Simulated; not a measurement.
# Si: geometry relaxation (part 1 of 3)

- system: Si (slab, 17 atoms in the cell)
- method: DFT PBE, scalar-relativistic, plane waves, PAW, PAW set soft_1, spin-polarised

The structure derives from a Materials Project entry. The input holds or restrains some coordinates. Forces given for the steps count only the free coordinates. Figures and captions count atoms from 1; the log counts them from 0 in places.

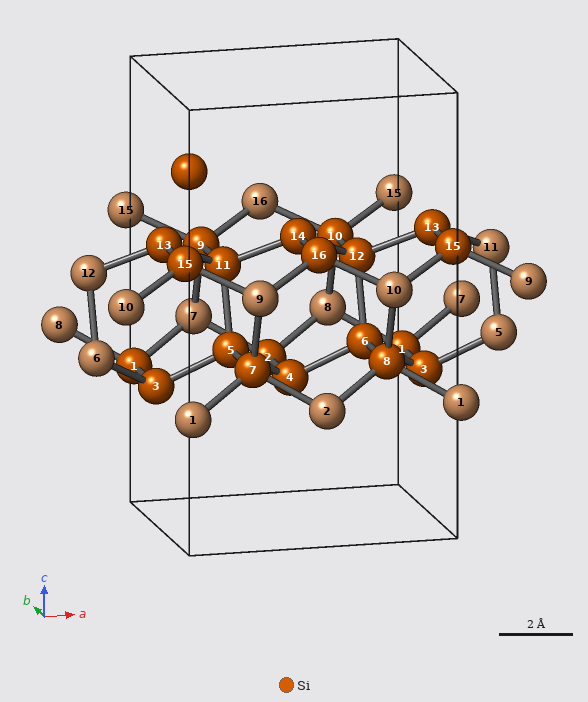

*The starting structure (ball-and-stick view of the cell of the calculation, with the vacuum cut short, seen slightly off an axis; neighbours outside the cell are drawn fainter; atoms are numbered from 1 in the order of the input). An atom can appear more than once, as a periodic image.*

Input:
```yaml
crystal:
  lattice:
    - [7.7021644573, 0.0, 0.0]
    - [0.0, 6.3646810416, 0.0]
    - [0.0, 0.0, 19.7525435484]
  atoms:
    - { symbol: Si, position: [0.0, 0.9370679285, 0.2025055654] }
    - { symbol: Si, position: [0.5, 0.9370679285, 0.2025055654] }
    - { symbol: Si, position: [0.0, 0.5629320715, 0.2025055654] }
    - { symbol: Si, position: [0.5, 0.5629320715, 0.2025055654] }
    - { symbol: Si, position: [0.25, 0.4370679285, 0.258787516] }
    - { symbol: Si, position: [0.75, 0.4370679285, 0.258787516] }
    - { symbol: Si, position: [0.25, 0.0629320715, 0.258787516] }
    - { symbol: Si, position: [0.75, 0.0629320715, 0.258787516] }
    - { symbol: Si, position: [0.25, 0.9333044712, 0.3720589478] }
    - { symbol: Si, position: [0.75, 0.9333044712, 0.3720589478] }
    - { symbol: Si, position: [0.25, 0.5666955288, 0.3720589478] }
    - { symbol: Si, position: [0.75, 0.5666955288, 0.3720589478] }
    - { symbol: Si, position: [0.0, 0.4259907577, 0.4177964994] }
    - { symbol: Si, position: [0.5, 0.4259907577, 0.4177964994] }
    - { symbol: Si, position: [0.0, 0.0740092423, 0.4177964994] }
    - { symbol: Si, position: [0.5, 0.0740092423, 0.4177964994] }
    - { symbol: Si, position: [0.1666666667, 0.7593240911, 0.4937248405], spin: 2.0 }
basis:
  ecutwfc: 420
kpoints:
  mp_grid: { grid: [4, 4, 1] }
hamiltonian:
  xc: pbe
  pseudopotentials: { kind: paw, paw: { folder: soft_1 } }
scf:
  occupations: { method: gaussian, width: 0.05 }
output:
  forces: true
  eigenvalues: true
  populations: true
  write_density: true
  write_potential: true
  elf: true
  volumetric_format: npy
magnetization:
  spin_polarized: true
relax:
  adjacent_minimum: "off"
  f_tol: 0.025
  max_steps: 16
  constraints:
    - { sites: [0, 1, 2, 3, 4, 5, 6, 7, 8, 9, 10, 11, 12, 13, 14, 15] }
    - { sites: [16], fix: xy }
efield:
  axis: 3
  dipole_correction: true
  ramp_width: 0.04
```

Hardware: 4 threads of Intel Xeon @ 2.90GHz (Ice Lake), 32 GiB of memory available, shared host.

Run as:
```bash
dft run input.yaml --threads 4 --pin off --max-ram 12288MiB --backend cpu --events-out ev --progress --plain --runs-dir out
```

Log:
```
Engine: dft, x86_64-unknown-linux-gnu
Pseudopotentials: kind: paw
Pseudopotential: Si, paw, valence charge 4, recommended cutoff 420 eV (normal), [file]
Functional definition: PBE
  parameter kappa = 0.804
  parameter beta = 0.06672455060314922
  exchange = pbe_x(kappa = kappa, mu = beta*pi^2/3)
  correlation = pbe_c(beta = beta)
Crystal: 17 atoms, lattice volume = 968.306 Å³
Basis set: ecut = 420 eV, 18943 PW (Γ), exchange–correlation on 108×90×270 points (8 copies of the dense FFT grid, shifted against one another)
Bands: 52, of which v1, the nominal top of the filled ones, is band 34 counted from 1 (33 counted from 0)
Symmetry: 1 space group operations
k-points: 10 of 16 (time reversal used)
Non-local potential: Si, projectors of the file, l = 0: 2, l = 1: 2, l = 2: 1
PAW form: soft (Blöchl's): semilocal exchange-correlation on the pseudo side does not see the compensation charge
PAW one-centre angular grid: Si, 110 points (default); XC on 64 Gauss nodes
Initial density: superposition of atomic densities (neutral atoms: chi_scale 0, normalization atom)
Starting moments: Σ|m| = 2 μB on 1 of 17 sites
Initial wavefunctions: pseudopotential atomic-orbital guess
Functional: x = pbe(κ = 0.804, μ = 0.2195149727645171), c = pbe(β = 0.06672455060314922)
SCF iter   1: F=—  HF=-10801.427227 eV  |F-HF|=—  |Δ(HF+E_count)|=         —  Δρ=1.43e-2 (↑1.43e-2 ↓1.29e-2)  dr2=1.16e1  dr2_m=2.13e-1  M=0.393 μB ∫|m|=0.864 μB  β_m=0.30  ethr=3.10e-3  p=-0.000 e·Å  D=-1.06e-8 V/Å  ΔV_dip=0.00 eV  dr2_dipole=6.27e-1  V_vac-E_F(+/−)=6.09/6.09 eV  ⟨swp⟩=10.0  Hψ=6555  notcnv=0  defer=31
efield: sawtooth ramp at fractional position 0.8281 (placed from the atoms, in the widest stretch of the axis that holds none; the zero of the levels goes with the place), width 0.0400; the density the first Hamiltonian is built on has a dipole p = -0.000 e·Å; the dipole correction subtracts the counter field D = -1.06e-8 V/Å, which shifts the + side's vacuum level by +0.00 eV against the − side's; the planar-averaged density in the ramp window peaks in size at 3.4e-8 e/Å³
preconditioner: auto → LDOS  [metal: Δε(μ)=0.035 eV  Ē_g=7.444 eV  σ=0.050 eV  W_gap=0.35  n_scr=84 (ndim 8)  ℏωp=9.8 eV  f_vac=0.523  D(μ)=5.44/eV (n_scr^D=14)]
spin=Collinear: LDOS preconditioning applied to the charge; magnetization (m = ρ↑ − ρ↓) channel mixes plain (no charge-response kernel on spin).
SCF iter   2: F=—  HF=-10800.137518 eV  |F-HF|=—  |Δ(HF+E_count)|=    1.29e0  Δρ=9.68e-3 (↑9.68e-3 ↓8.75e-3)  dr2=4.51e0  dr2_m=1.19e-1  M=0.330 μB ∫|m|=0.768 μB  β_m=0.30  ethr=3.10e-3  p=0.056 e·Å  D=1.04e-2 V/Å  ΔV_dip=-0.21 eV  dr2_dipole=1.65e-1  V_vac-E_F(+/−)=5.52/5.72 eV  ⟨swp⟩=3.6  Hψ=1666  notcnv=0  defer=218  κ⁻¹=1.0e0(r=1)
SCF iter   3: F=—  HF=-10799.371702 eV  |F-HF|=—  |Δ(HF+E_count)|=   7.66e-1  Δρ=3.65e-3 (↑3.42e-3 ↓3.65e-3)  dr2=2.55e-1  dr2_m=6.64e-2  M=0.257 μB ∫|m|=0.708 μB  β_m=0.30  ethr=3.10e-3  p=0.123 e·Å  D=2.30e-2 V/Å  ΔV_dip=-0.45 eV  dr2_dipole=1.09e-2  V_vac-E_F(+/−)=4.66/5.12 eV  ⟨swp⟩=4.0  Hψ=2046  notcnv=0  defer=216  κ⁻¹=6.3e-3(r=2)
SCF iter   4: F=—  HF=-10799.429785 eV  |F-HF|=—  |Δ(HF+E_count)|=   5.81e-2  Δρ=2.35e-3 (↑2.35e-3 ↓2.23e-3)  dr2=4.37e-2  dr2_m=4.17e-2  M=0.199 μB ∫|m|=0.598 μB  β_m=0.30  ethr=3.75e-4  p=0.097 e·Å  D=1.80e-2 V/Å  ΔV_dip=-0.36 eV  dr2_dipole=1.45e-3  V_vac-E_F(+/−)=4.65/5.00 eV  ⟨swp⟩=3.9  Hψ=1940  notcnv=0  defer=240  κ⁻¹=8.8e-4(r=3)
SCF iter   5: F=—  HF=-10799.470795 eV  |F-HF|=—  |Δ(HF+E_count)|=   4.10e-2  Δρ=1.79e-3 (↑1.72e-3 ↓1.79e-3)  dr2=8.01e-3  dr2_m=2.57e-2  M=0.170 μB ∫|m|=0.519 μB  β_m=0.30  ethr=6.42e-5  p=0.100 e·Å  D=1.86e-2 V/Å  ΔV_dip=-0.37 eV  dr2_dipole=4.75e-6  V_vac-E_F(+/−)=4.56/4.93 eV  ⟨swp⟩=3.2  Hψ=1512  notcnv=0  defer=240  κ⁻¹=4.9e-4(r=4)
SCF iter   6: F=—  HF=-10799.501505 eV  |F-HF|=—  |Δ(HF+E_count)|=   3.07e-2  Δρ=1.37e-3 (↑1.37e-3 ↓1.36e-3)  dr2=1.85e-3  dr2_m=1.63e-2  M=0.147 μB ∫|m|=0.447 μB  β_m=0.30  ethr=1.18e-5  p=0.095 e·Å  D=1.77e-2 V/Å  ΔV_dip=-0.35 eV  dr2_dipole=8.89e-5  V_vac-E_F(+/−)=4.55/4.90 eV  ⟨swp⟩=2.2  Hψ=1536  notcnv=0  defer=240  κ⁻¹=3.9e-5(r=5)
SCF iter   7: F=—  HF=-10799.519951 eV  |F-HF|=—  |Δ(HF+E_count)|=   1.84e-2  Δρ=1.09e-3 (↑1.09e-3 ↓1.07e-3)  dr2=2.58e-4  dr2_m=1.04e-2  M=0.126 μB ∫|m|=0.385 μB  β_m=0.43  ethr=2.72e-6  p=0.092 e·Å  D=1.72e-2 V/Å  ΔV_dip=-0.34 eV  dr2_dipole=2.01e-5  V_vac-E_F(+/−)=4.54/4.88 eV  ⟨swp⟩=2.2  Hψ=1488  notcnv=0  defer=240
Mixer restart at iter 7: flushing history
spin-set hold released at iteration 7 (site moments contracting): the magnetisation degrees of freedom join the quasi-Newton model from the next iteration; the mixer history was flushed
SCF iter   8: F=—  HF=-10799.536191 eV  |F-HF|=—  |Δ(HF+E_count)|=   1.62e-2  Δρ=7.87e-4 (↑7.87e-4 ↓7.78e-4)  dr2=1.74e-4  dr2_m=5.42e-3  M=0.100 μB ∫|m|=0.308 μB  β_m=0.65  ethr=3.79e-7  p=0.091 e·Å  D=1.71e-2 V/Å  ΔV_dip=-0.34 eV  dr2_dipole=9.65e-6  V_vac-E_F(+/−)=4.54/4.87 eV  ⟨swp⟩=3.5  Hψ=2033  notcnv=0  defer=240
density mixer auto → msr1: a metal under ldos (density of states about μ 0.68 of a free-electron gas's, 84 screened modes)
SCF iter   9: F=—  HF=-10799.555125 eV  |F-HF|=—  |Δ(HF+E_count)|=   1.89e-2  Δρ=1.23e-4 (↑1.23e-4 ↓1.17e-4)  dr2=1.03e-4  dr2_m=1.23e-4  M=0.018 μB ∫|m|=0.080 μB  β_m=0.82  ethr=2.56e-7  p=0.089 e·Å  D=1.66e-2 V/Å  ΔV_dip=-0.33 eV  dr2_dipole=3.20e-5  V_vac-E_F(+/−)=4.54/4.87 eV  ⟨swp⟩=4.3  Hψ=2843  notcnv=0  defer=240
SCF iter  10: F=—  HF=-10799.555627 eV  |F-HF|=—  |Δ(HF+E_count)|=   5.02e-4  Δρ=5.87e-5 (↑5.60e-5 ↓5.87e-5)  dr2=7.02e-5  dr2_m=2.59e-5  M=0.013 μB ∫|m|=0.048 μB  β_m=0.89  ethr=1.51e-7  p=0.090 e·Å  D=1.68e-2 V/Å  ΔV_dip=-0.33 eV  dr2_dipole=1.11e-5  V_vac-E_F(+/−)=4.54/4.87 eV  ⟨swp⟩=3.4  Hψ=2048  notcnv=0  defer=240
SCF iter  11: F=—  HF=-10799.555744 eV  |F-HF|=—  |Δ(HF+E_count)|=   1.17e-4  Δρ=2.35e-5 (↑2.35e-5 ↓2.29e-5)  dr2=2.20e-6  dr2_m=4.56e-6  M=0.008 μB ∫|m|=0.031 μB  β_m=0.94  ethr=2.30e-8  p=0.089 e·Å  D=1.66e-2 V/Å  ΔV_dip=-0.33 eV  dr2_dipole=1.51e-7  V_vac-E_F(+/−)=4.54/4.87 eV  ⟨swp⟩=32.9  Hψ=14253  notcnv=0
SCF iter  12: F=—  HF=-10799.555770 eV  |F-HF|=—  |Δ(HF+E_count)|=   2.61e-5  Δρ=8.82e-6 (↑8.50e-6 ↓8.82e-6)  dr2=1.42e-6  dr2_m=5.60e-7  M=0.005 μB ∫|m|=0.023 μB  β_m=0.90  ethr=3.24e-9  p=0.089 e·Å  D=1.66e-2 V/Å  ΔV_dip=-0.33 eV  dr2_dipole=9.46e-10  V_vac-E_F(+/−)=4.54/4.87 eV  ⟨swp⟩=16.9  Hψ=10203  notcnv=0
SCF iter  13: F=—  HF=-10799.555773 eV  |F-HF|=—  |Δ(HF+E_count)|=   2.82e-6  Δρ=4.18e-6 (↑4.18e-6 ↓3.99e-6)  dr2=4.00e-7  dr2_m=1.25e-7  M=0.004 μB ∫|m|=0.020 μB  β_m=0.85  ethr=2.08e-9  p=0.089 e·Å  D=1.66e-2 V/Å  ΔV_dip=-0.33 eV  dr2_dipole=3.50e-9  V_vac-E_F(+/−)=4.54/4.87 eV  ⟨swp⟩=15.9  Hψ=9242  notcnv=0
SCF iter  14: F=—  HF=-10799.555774 eV  |F-HF|=—  |Δ(HF+E_count)|=   5.08e-7  Δρ=2.46e-6 (↑2.32e-6 ↓2.46e-6)  dr2=3.01e-8  dr2_m=4.87e-8  M=0.003 μB ∫|m|=0.019 μB  β_m=0.93  ethr=5.88e-10  p=0.089 e·Å  D=1.66e-2 V/Å  ΔV_dip=-0.33 eV  dr2_dipole=8.65e-11  V_vac-E_F(+/−)=4.54/4.87 eV  ⟨swp⟩=12.7  Hψ=7942  notcnv=0
SCF iter  15: F=—  HF=-10799.555774 eV  |F-HF|=—  |Δ(HF+E_count)|=   2.85e-7  Δρ=1.55e-6 (↑1.55e-6 ↓1.46e-6)  dr2=1.70e-8  dr2_m=1.90e-8  M=0.003 μB ∫|m|=0.018 μB  β_m=0.96  ethr=4.43e-11  p=0.089 e·Å  D=1.66e-2 V/Å  ΔV_dip=-0.33 eV  dr2_dipole=4.16e-11  V_vac-E_F(+/−)=4.54/4.87 eV  ⟨swp⟩=11.8  Hψ=7589  notcnv=0
SCF iter  16: F=—  HF=-10799.555774 eV  |F-HF|=—  |Δ(HF+E_count)|=   1.32e-7  Δρ=1.15e-6 (↑1.14e-6 ↓1.15e-6)  dr2=5.57e-9  dr2_m=1.13e-8  M=0.002 μB ∫|m|=0.017 μB  β_m=0.98  ethr=2.50e-11  p=0.089 e·Å  D=1.66e-2 V/Å  ΔV_dip=-0.33 eV  dr2_dipole=4.05e-11  V_vac-E_F(+/−)=4.54/4.87 eV  ⟨swp⟩=11.8  Hψ=7231  notcnv=0
SCF iter  17: F=-10799.555774 eV  HF=-10799.555774 eV  |F-HF|=2.03e-8  |Δ(HF+E_count)|=   1.00e-7  Δρ=9.95e-7 (↑9.82e-7 ↓9.95e-7)  dr2=4.47e-9  dr2_m=8.41e-9  M=0.002 μB ∫|m|=0.016 μB  ethr=8.20e-12  p=0.089 e·Å  D=1.66e-2 V/Å  ΔV_dip=-0.33 eV  dr2_dipole=7.45e-11  V_vac-E_F(+/−)=4.54/4.87 eV  ⟨swp⟩=11.3  Hψ=6907  notcnv=0
WARN: the starting moments were not kept: the SCF closed with an absolute magnetisation of 1.6e-2 μB, where they sum to 2 μB in size (1 site). That is at most 0.1 of that sum. Measured as dr2_m measures the in/out step, that magnetisation stands 9.1e-6 eV from none, at or under the dr2_threshold of 1.6e-5 eV: it is no larger than a step whose dr2_m would equal this threshold. The system may hold no moment; this SCF shows only that its start led to no more than that. To try another start: raise the starting moments (crystal.atoms[].spin, magnetization.per_species, magnetization.initial_magnetization, or on a non-collinear deck that types none of these the spinor_matrix: blocks that start its atoms; where the total moment is fixed, keep their sum and leave initial_magnetization as it is; typed ones take the place of any that the run laid by itself, positive ones on a crystal's lanthanoids without a Hubbard term where scf.initial_density.shell_occupations: [] is typed) or, if the notice of its spin-set hold's release reads "site moments contracting" or "site moments show no strong build", lengthen the hold (scf.mixing.spin_hold: { on: { confirm: 4 } }). Each may lead to a state that holds a moment. A second SCF, from the converged charge density, with the starting moments and any scf.initial_density.shell_occupations laid on it anew, would have followed, and was not run: the deck does not ask for one (magnetization.retry_lost_moments is false, the default). To let it run, set magnetization.retry_lost_moments: true and run the deck again, where that key's refused combinations let it; where memory then withholds it, that run's warning says so.
SCF 1 converged in 17 iterations: F = -10799.555774 eV  dr2 = 4.47e-9
  greatest PAW one-centre occupation: 0.734 electrons in one spin orbital (limit 2), on the Si atom at site 16 (counted from 0), in its partial waves of l = 0
relax step   1: F+E_penalty+E_count = -10799.55577417 eV  Δ(F+E_penalty+E_count) = +0.000e0 eV  max|allowed force component| = 9.241e-1 eV/Å  Δτ_max = 0.0000 Å  (17 SCF iters, dr2 threshold 1.56e-5 eV, accepted)
Initial density: handed on by an earlier stage of this run
Starting moments: Σ|m| = 2 μB on 1 of 17 sites; this step starts from the density that it was given
Initial wavefunctions: those handed on with the density
iter 1 solved again at ethr=1.46e-4 eV; its pass at ethr=3.10e-3 eV (dr2=9.95e-2 eV) is discarded
```
